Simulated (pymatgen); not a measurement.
# Which form of ZnO₂?

ZnO₂ is shown here in two structures: cubic Pa3̄ with a = 4.957 Å, and orthorhombic P2₁2₁2₁ with a = 3.201 Å, b = 3.923 Å and c = 9.994 Å; both cells were computed by DFT. Both are simulations from the crystal structure: Mo Kα₁ radiation (0.7093 Å), from 1° to 25°, kinematic theory, the atoms at rest. Lines under 2 % of the strongest are left out.

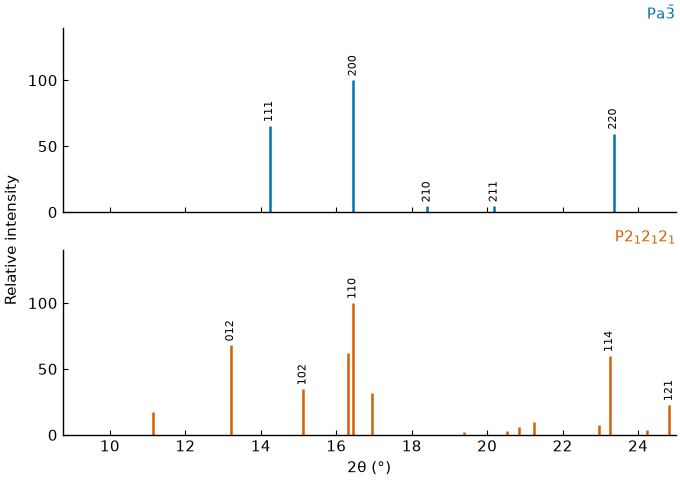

A line at 14.24° (65 %) points to Pa3̄: P2₁2₁2₁ has none within 0.6° of it. A line at 13.20° (68 %) points to P2₁2₁2₁: Pa3̄ has none within 0.6° of it. The Pa3̄ form takes 10.2 Å³ an atom, the P2₁2₁2₁ form 10.5 Å³. The simulation doesn't tell which of the two is stable.

Measured cost of the runs behind these results (pymatgen, X-ray powder pattern, ZnO2): 2 runs, 1.4 to 1.5 s each, on 1 thread of Arm Neoverse V1, shared host.
